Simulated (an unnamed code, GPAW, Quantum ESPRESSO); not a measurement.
# Ba2BiSb2: valence-band photoemission, part 6 of 7

What would valence photoemission of Ba2BiSb2 look like, and what sets its shape?

unnamed code, Quantum ESPRESSO 7.5 and GPAW 26.7.0; DFT, PBE, plane-wave PAW, default files, scalar-relativistic (the session's first sound run).

So far. Step 4 (The same cell in Quantum ESPRESSO): The run ends at a pressure of 0.90 GPa, with forces up to 0.061 eV/Å. Step 7 (Quantum ESPRESSO: bands): Of the bands kept, 2 cross the Fermi level on this path.

## (8) GPAW, plane waves

This step: DFT, PBE, PAW datasets of GPAW, plane waves, scalar-relativistic (GPAW 26.7.0).

GPAW, with its own PAW datasets and plane waves, is a further check on the main run's cell.

The input, run.py:

```python
import json
import numpy as np
from ase import Atoms
from ase.parallel import paropen
from gpaw import GPAW, PW, FermiDirac, Mixer, MixerDif, setup_paths

atoms = Atoms(['Bi', 'Ba', 'Ba', 'Sb', 'Sb'],
              cell=[[-2.4013, 3.8439, 4.95], [2.4013, -3.8439, 4.95], [2.4013, 3.8439, -4.95]],
              scaled_positions=[[0.0, 0.0, 0.0], [0.27979, 0.77979, 0.5], [0.72021, 0.22021, 0.5], [0.2984, 0.5, 0.7984], [0.7016, 0.5, 0.2016]],
              pbc=(True, True, True))
params = dict(mode=PW(420),
              xc='PBE',
              kpts={'size': (8, 8, 8), 'gamma': True},
              occupations=FermiDirac(0.05),
              nbands=-14,
              maxiter=200,
              txt='gs.txt')
atoms.calc = calc = GPAW(**params)
atoms.get_potential_energy()
ef = calc.get_fermi_level()
nk, ns = len(calc.get_ibz_k_points()), calc.get_number_of_spins()
out = dict(free=atoms.get_potential_energy(force_consistent=True), ef=ef, nel=calc.get_number_of_electrons(), cell=atoms.cell[:], frac=atoms.get_scaled_positions(wrap=False),
           eig=[[calc.get_eigenvalues(k, s) for k in range(nk)] for s in range(ns)], forces=atoms.get_forces(apply_constraint=False))
dense = calc.fixed_density(kpts={'size': (12, 12, 12), 'gamma': True}, txt='dos.txt')
out['eig_dense'] = [[dense.get_eigenvalues(k, s) for k in range(len(dense.get_ibz_k_points()))] for s in range(ns)]
dos = dense.dos(shift_fermi_level=False)
e = ef + np.arange(-36, 12, 0.05)
out['e'], out['dos'] = e - ef, dos.raw_dos(e, width=0.1)
kpts = [[0.0, 0.0, 0.0], [0.05, 0.05, -0.05], [0.1, 0.1, -0.1], [0.15, 0.15, -0.15], ..., [0.0, 0.0, 0.0]]  # list cut here
bands = calc.fixed_density(kpts=kpts, symmetry='off', txt='bands.txt', convergence={'bands': -3})
out['band_e'] = [[bands.get_eigenvalues(k, s) for k in range(len(kpts))] for s in range(ns)]
with paropen('out.json', 'w') as f:
    json.dump(out, f, default=lambda a: a.tolist())
```

Started as:

```
$ OMP_NUM_THREADS=1 mpirun -n 4 gpaw python run.py > run.log
```

Numbers of over 12 decimals in the logs are rounded to 6 here.

The program printed:

```text
__  _  _
 | _ |_)|_||  |
 |__||  | ||/\| - 26.7.0

units:  Angstrom and eV
cores:  4
OpenMP: True

Versions:

Paths:

Git-hashes:

OMP_NUM_THREADS: 1

Environment variables:
  GPAW_CPUPY:          False
  GPAW_DEBUG:          False
  GPAW_MPI_BACKEND:    cgpaw
  GPAW_MPI_OPTIONS:    None
  GPAW_NO_C_EXTENSION: False
  GPAW_NO_GPU_MPI:     False
  GPAW_TRACE:          False
  GPAW_USE_GPUS:       False

Input parameters:
  mode=PW(ecut=420.0),
  kpts=MonkhorstPack(size=(8, 8, 8), gamma=True),
  maxiter=200,
  nbands=-14,
  occupations=Occupations(name='fermi-dirac', width=0.05, fixmagmom=False),
  xc=XC(name='PBE')

Diagonalizing LCAO Hamiltonian
Converting LCAO to pw mode

        Sb

          Ba

             Ba

               Sb
       Bi

Atoms  # Å, Bohr magnetons
|   | symbol |        x |        y |         z |    initial magnetic moments |
|---|--------|----------|----------|-----------|-----------------------------|
| 0 |     Bi | 0.000000 | 0.000000 |  0.000000 | ( 0.0000,  0.0000,  0.0000) |
| 1 |     Ba | 2.401300 | 0.000000 |  2.769921 | ( 0.0000,  0.0000,  0.0000) |
| 2 |     Ba | 0.000000 | 3.843900 |  2.180079 | ( 0.0000,  0.0000,  0.0000) |
| 3 |     Sb | 2.401300 | 2.294040 | -0.000000 | ( 0.0000,  0.0000,  0.0000) |
| 4 |     Sb | 0.000000 | 1.549860 |  4.950000 | ( 0.0000,  0.0000,  0.0000) |

Unit cell  # Å
| periodic |         x |         y |         z |  lengths |     angles |
|----------|-----------|-----------|-----------|----------|------------|
|      yes | -2.401300 |  3.843900 |  4.950000 | 6.711506 | 138.071108 |
|      yes |  2.401300 | -3.843900 |  4.950000 | 6.711506 | 110.117963 |
|      yes |  2.401300 |  3.843900 | -4.950000 | 6.711506 |  84.955538 |

Number of symmetries: 8
Symmetry operations  # r_c * U_cc + t_c -> r_c
|   | kind |            matrix            |
|---|------|------------------------------|
| 0 |  σ   |  1, 1, 1,  0, 0,-1,  0,-1, 0 |
| 1 |  E   |  1, 0, 0,  0, 1, 0,  0, 0, 1 |
| 2 |  C2  |  0, 1, 0,  1, 0, 0, -1,-1,-1 |
| 3 |  C2  |  0, 0, 1, -1,-1,-1,  1, 0, 0 |
| 4 |  σ   |  0, 0,-1,  1, 1, 1, -1, 0, 0 |
| 5 |  σ   |  0,-1, 0, -1, 0, 0,  1, 1, 1 |
| 6 |  i   | -1, 0, 0,  0,-1, 0,  0, 0,-1 |
| 7 |  C2  | -1,-1,-1,  0, 0, 1,  0, 1, 0 |

BZ-sampling:
  Number of BZ points: 512
  Number of IBZ points: 95

  Monkhorst-Pack size: [8, 8, 8]
  Monkhorst-Pack shift: [0.0625, 0.0625, 0.0625]

K-points  # in reciprocal-cell coordinates
|     |                                coordinates |     weight |
|-----|--------------------------------------------|------------|
|   0 | (  0.00000000,   0.00000000,   0.00000000) | 0.00195312 |
|   1 | (  0.12500000,  -0.12500000,  -0.12500000) | 0.00390625 |
|   2 | (  0.12500000,  -0.12500000,   0.00000000) | 0.00781250 |
|   3 | (  0.12500000,  -0.12500000,   0.12500000) | 0.00390625 |
|   4 | (  0.12500000,   0.00000000,  -0.12500000) | 0.00781250 |
|   5 | (  0.12500000,   0.00000000,   0.00000000) | 0.00781250 |
|   6 | (  0.12500000,   0.12500000,  -0.12500000) | 0.00390625 |
|   7 | (  0.25000000,  -0.25000000,  -0.25000000) | 0.00390625 |
|   8 | (  0.25000000,  -0.25000000,  -0.12500000) | 0.00781250 |
|   9 | (  0.25000000,  -0.25000000,   0.00000000) | 0.00781250 |
| ... |                                            |            |
|  94 | (  0.50000000,   0.50000000,   0.50000000) | 0.00195312 |

Plane wave coefficients: 3595
Cutoff: 420.0 eV

Spin-components: 1 (collinear spins)
Bands:           46
Projectors:      30
Spin-degeneracy: 2
Datatype:        complex128

  Storage: CPU
  Wave functions: 247_866_400 bytes (61_966_600 per core)
  Projectors: 172_428_800 bytes (43_107_200 per core)

Parallelization:
  kpt:    4
  domain: 1
  band:   1

Density:
  Valence electrons: 65.0
  Components: 1
  Grid points: [32 32 32]
  Charge: 0.0  # |e|

Potential:
  Grid points: [32 32 32]

species:
  Bi:
    name:    Bismuth
    Z:       83.0
    valence: 15
    core:    68
    charge:  0.0  # [|e|]
    file:    Bi.PBE.gz
    compensation charges:
      type: gauss
      rc: 0.38  # [Å]
      lmax: 2
    cutoffs:
      filter: 2.23  # [Å]
      core: 2.33  # [Å]
    projectors
    | kind |    occ | energy [eV] | rcut [Å] |
    |------|--------|-------------|----------|
    |   6s |  2.000 |     -14.385 |    1.286 |
    |   6p |  3.000 |      -4.580 |    1.275 |
    |   5d | 10.000 |     -27.119 |    1.349 |
    |    s |        |      12.827 |    1.286 |
    |    p |        |      22.631 |    1.275 |
    |    d |        |       0.093 |    1.349 |

    Using partial waves for Bi as LCAO basis

  Ba:
    name:    Barium
    Z:       56.0
    valence: 10
    core:    46
    charge:  0.0  # [|e|]
    file:    Ba.PBE.gz
    compensation charges:
      type: gauss
      rc: 0.37  # [Å]
      lmax: 2
    cutoffs:
      filter: 2.06  # [Å]
      core: 2.33  # [Å]
    projectors
    | kind |    occ | energy [eV] | rcut [Å] |
    |------|--------|-------------|----------|
    |   5s |  2.000 |     -33.644 |    1.164 |
    |   6s |  2.000 |      -3.229 |    1.164 |
    |   5p |  6.000 |     -18.744 |    1.164 |
    |    p |        |       0.000 |    1.164 |
    |    d |        |       0.000 |    1.164 |
    |    d |        |      27.211 |    1.164 |

    Using partial waves for Ba as LCAO basis

  Sb:
    name:    Antimony
    Z:       51.0
    valence: 15
    core:    36
    charge:  0.0  # [|e|]
    file:    Sb.PBE.gz
    compensation charges:
      type: gauss
      rc: 0.36  # [Å]
      lmax: 2
    cutoffs:
      filter: 2.23  # [Å]
      core: 2.23  # [Å]
    projectors
    | kind |    occ | energy [eV] | rcut [Å] |
    |------|--------|-------------|----------|
    |   5s |  2.000 |     -12.815 |    1.154 |
    |   5p |  3.000 |      -4.830 |    1.233 |
    |   4d | 10.000 |     -33.514 |    1.196 |
    |    s |        |      14.396 |    1.154 |
    |    p |        |      22.381 |    1.233 |
    |    d |        |      -6.303 |    1.196 |

    Using partial waves for Sb as LCAO basis

Reference energy: -1379967.184471  # eV

eigensolver:
  PPCG
  Converge bands: occupied
  niter=2

density mixing:
  MSR1-Mixer
  Pratt-step length: 0.05
  Maximum mixing coefficient: 0.75
  Old densities: 10
  SVD Regularization: 0.005
  Good broyden scale: 1.0
  Trust region scale: 1.0
  Backstep threshold: 4.0
  History deletion threshold: 6.0
  Fourier metric: weight=20.0, sigma=0.015

occupation numbers:
  Fermi-Dirac:
    width: 0.0500  # eV

poisson solver:
  ecut: 3360.0  # eV

xc functional:
  name: PBE with 2 nearest neighbor stencil

convergence criteria:
- Maximum [total energy] change in last 3 cyles: 0.0005 eV / valence electron
- Maximum integral of absolute [dens]ity change: 0.0001 electrons / valence electron
- Maximum integral of absolute [eigenst]ate change: 4e-08 eV^2 / valence electron
maximum number of iterations: 200

SCF iterations
|iter     |      energy | eigst |  dens |
|---------|-------------|-------|-------|
|iter:   1|  -20.861974 | +0.44 |       |
|iter:   2|  -21.362988 | -0.58 | -1.41 |
|iter:   3|  -21.352595 | -1.77 | -1.47 |
|iter:   4|  -21.269418 | -2.35 | -1.70 |
|iter:   5|  -21.255146 | -3.15 | -1.91 |
|iter:   6|  -21.238771c| -3.31 | -2.14 |
|iter:   7|  -21.238423c| -4.54 | -2.76 |
|iter:   8|  -21.238384c| -4.95 | -3.22 |
|iter:   9|  -21.238385c| -6.08 | -3.85 |
|iter:  10|  -21.238385c| -7.34 | -4.42c|
|iter:  11|  -21.238385c| -7.97c| -5.04c|

Converged in 11 steps
Energy contributions relative to reference atoms: (reference = -1379967.184471)

Energy contributions:
  Kinetic:          22.706615
  Coulomb:         -18.289735
  Zero:             -1.181471
  External:          0.000000
  Xc:              -24.464278
  Entropy:          -0.019033
  Spinorbit:         0.000000
  ----------------------------
  Free energy:     -21.247902
  Extrapolated:    -21.238385

dipole moment: (-9.342285, -14.954737, -19.258031)  # |e|*Ang

Fermi level: 6.892
Eigenvalues  # (at kpt = [0.000, 0.000, 0.000])
| band index |      eig [eV] | occ [0-2] |
|------------|---------------|-----------|
|          0 |       -21.603 |     2.000 |
|        ... |               |           |
|         25 |        -1.416 |     2.000 |
|         26 |         4.150 |     2.000 |
|         27 |         4.860 |     2.000 |
|         28 |         5.092 |     2.000 |
|         29 |         5.365 |     2.000 |
|         30 |         6.117 |     2.000 |
|         31 |         6.117 |     2.000 |
|         32 |         6.233 |     2.000 |
|         33 |         7.228 |     0.002 |
|         34 |         8.065 |     0.000 |
|         35 |         9.371 |     0.000 |
|         36 |         9.429 |     0.000 |
|         37 |        10.327 |     0.000 |
|         38 |        10.411 |     0.000 |
|         39 |        10.958 |     0.000 |
|         40 |        11.168 |     0.000 |
|        ... |               |           |
|         45 |        12.548 |     0.000 |

No gap
No difference between direct/indirect transitions

Forces  # eV/Ang
|        x |        y |        z |
|----------|----------|----------|
| -0.00000 |  0.00000 | -0.00000 |  # Bi   0
|  0.00000 |  0.00000 |  0.03543 |  # Ba   1
| -0.00000 |  0.00000 | -0.03543 |  # Ba   2
|  0.00000 | -0.04396 |  0.00000 |  # Sb   3
| -0.00000 |  0.04396 |  0.00000 |  # Sb   4

  Init:     2.507  # ╸
  Forces:   0.554  #

Max RSS: 741.223  # MiB
```

Hardware: 4 MPI ranks of Arm Neoverse V2, shared host.

Numbers from this step:

- free energy: -21.25 eV
- Fermi energy: 6.892 eV
- DOS at the Fermi level: 2.381 states/eV/cell

The electronic bands at the labelled points (eV, zero at the Fermi level; # counts the bands kept):

```
     point     #6     #7     #8     #9    #10   #11   #12   #13
         Γ  -1.80  -1.53  -0.78  -0.78  -0.66  0.34  1.17  2.48
         X  -2.13  -1.19  -0.45  -0.14  -0.04  0.29  1.07  1.20
        F2  -2.31  -1.62  -1.26  -1.15   1.03  1.65  2.03  2.18
jump to Σ0  -2.31  -1.62  -1.26  -1.15   1.03  1.65  2.03  2.18
         Γ  -1.80  -1.53  -0.78  -0.78  -0.66  0.34  1.17  2.48
        Y0  -2.09  -1.27  -0.88  -0.46   0.34  0.82  1.10  1.46
jump to U0  -2.09  -1.27  -0.88  -0.46   0.34  0.82  1.10  1.46
         X  -2.13  -1.19  -0.45  -0.14  -0.04  0.29  1.07  1.20
 jump to Γ  -1.80  -1.53  -0.78  -0.78  -0.66  0.34  1.17  2.48
         R  -2.18  -1.52  -1.41  -1.26   1.15  1.68  2.20  2.55
         W  -2.11  -1.72  -1.36  -1.17  -0.72  0.58  1.19  3.23
         S  -2.17  -2.09  -1.39  -0.15   0.31  0.90  1.53  1.80
         Γ  -1.80  -1.53  -0.78  -0.78  -0.66  0.34  1.17  2.48
```

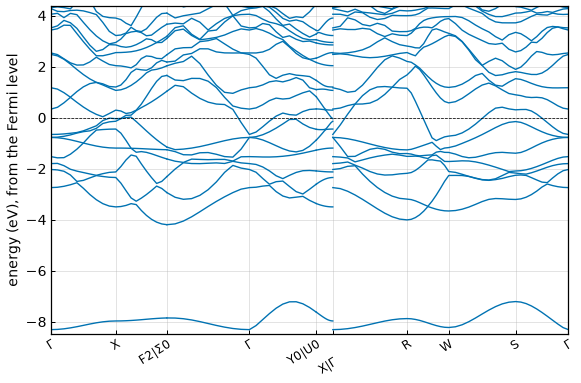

Electronic bands along the path.

The DOS has structure finer than the step of the table below, so its rows give means over 1 eV, whole bins alone (the curve runs from -23.9 to 3.75 eV). Peaks (eV: height): -22.6: 33.3, -13.2: 32.1, -9.2: 4.93, -8.0: 4.39, -1.6: 7.34, 3.5: 6.68.

The DOS by E, zero at the Fermi level; means over each step:

```
E (eV)  DOS (states/eV/cell)
   -23                  9.59
   -22                 0.410
   -21                     0
   -20                     0
   -19                     0
   -18                     0
   -17                     0
   -16                     0
   -15                     0
   -14                 0.774
   -13                  11.2
   -12                     0
   -11                 0.991
   -10                  1.01
    -9                  1.99
    -8                  1.74
    -7                 0.269
    -6                     0
    -5                     0
    -4                 0.734
    -3                  2.85
    -2                  4.06
    -1                  4.24
     0                  1.99
     1                  2.40
     2                  4.12
     3                  5.15
```

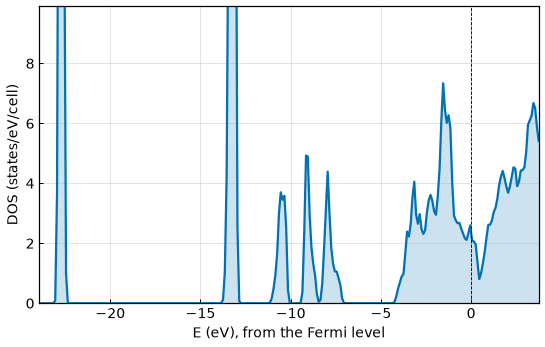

DOS against E. The peaks of deep states run off the scale.

## (9) One cell, several programs

Each program ran the same cell and functional with its own potentials and basis. Levels are from each run's zero of energy.

```
quantity  unnamed  QE  GPAW
```

(Continued in part 7 of 7.)

[Logs are printed without paths, hosts, clocks, repeated set-up lines and the standing remarks that a program may print on its own settings, such as how far it seeks lower states.]

[Hosts, paths, dates, database ids (printed as entryN), source tags and the programs' standing remarks are cut or masked in the printed files.]

[Maps of the electrostatic potential energy from the unnamed code leave out the sawtooth potential of an applied field or a dipole correction, so their vacuum need not be flat; work functions include it.]

[Peak lists hold at most the 14 tallest peaks of each spectrum; further lines can be left out.]
